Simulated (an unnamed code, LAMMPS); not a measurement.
# Settings and their price: aqueous Li+ and HSO4-, 4.9 mol of salt per kg of water at 330 K (163 atoms)

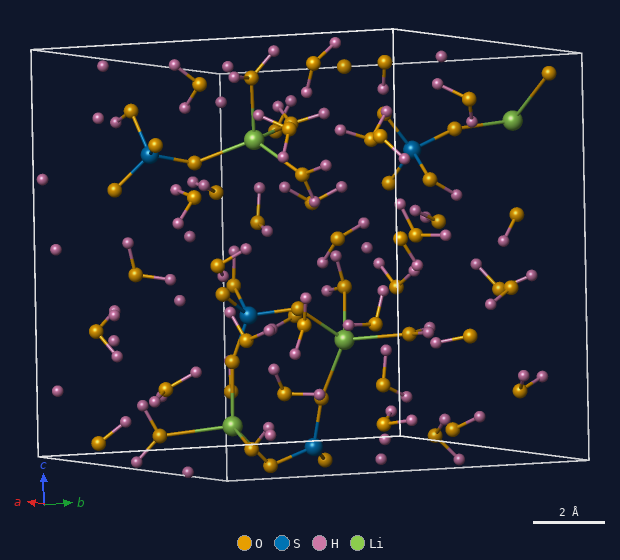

The cell (oxygen orange, sulfur blue, hydrogen pink, lithium green). Bonds to atoms that aren't drawn are left out. Some periodic images of atoms are drawn too.

Density of this cell: 1.29 g/cm³. The cell holds 163 atoms: 61 O, 4 S, 94 H and 4 Li. Cell: a = 11.654 Å, b = 11.654 Å, c = 11.654 Å, α = 90.0°, β = 90.0°, γ = 90.0°. 45 H2O, 4 Li+, 4 HSO4- placed at random, at 1.29 g/cm³; overlaps pushed apart, then 10 ps at 420 K with Joung-Cheatham ions (J. Phys. Chem. B 112, 9020 (2008)); MMFF94 bonds, angles, torsions, charges and radii (Halgren, J. Comput. Chem. 17, 490 (1996)) in harmonic and 12-6 forms; SPC/E water (Berendsen, Grigera and Straatsma, J. Phys. Chem. 91, 6269 (1987)). Snapshot after 20 ps at 330 K and fixed volume.

Geometry: as in the input.

Reference run: Kohn-Sham DFT, PBE+D4, PAW (set soft_2), plane waves (unnamed code), cutoff 420 eV, Γ point, fixed occupations.

- r.m.s. force component: 0.7706 eV/Å
- pressure: 0.4325 GPa
- gap (highest filled to lowest empty level): 3.885 eV
- SCF cycles: 9
- time: 10 s on 8 threads of Intel Xeon Platinum 8488C (Sapphire Rapids), shared host

Variants, in no order:
A. cutoff 600 eV
B. k-mesh 2×2×2
C. norm-conserving potentials (1240 eV)
D. functional PBEsol+D4

**Question.** Rank the variants by how far their forces lie from the reference's, least first.

B, A, C, D.

| variant | Δ force, r.m.s. (meV/Å) | share of r.m.s. force (%) |
| --- | --- | --- |
| B. k-mesh 2×2×2 | 0.927 | 0.120 |
| A. cutoff 600 eV | 7.93 | 1.03 |
| C. norm-conserving potentials (1240 eV) | 22.3 | 2.89 |
| D. functional PBEsol+D4 | 120 | 15.6 |

[Hosts, paths, dates, database ids (printed as entryN), source tags and the programs' standing remarks are cut or masked in the printed files.]

[The MMFF94 radii named for the starting cell were scaled by 0.96; in molecules described by MMFF94, hydrogen bound to N, O or S took a small fixed 12-6 site in their place.]
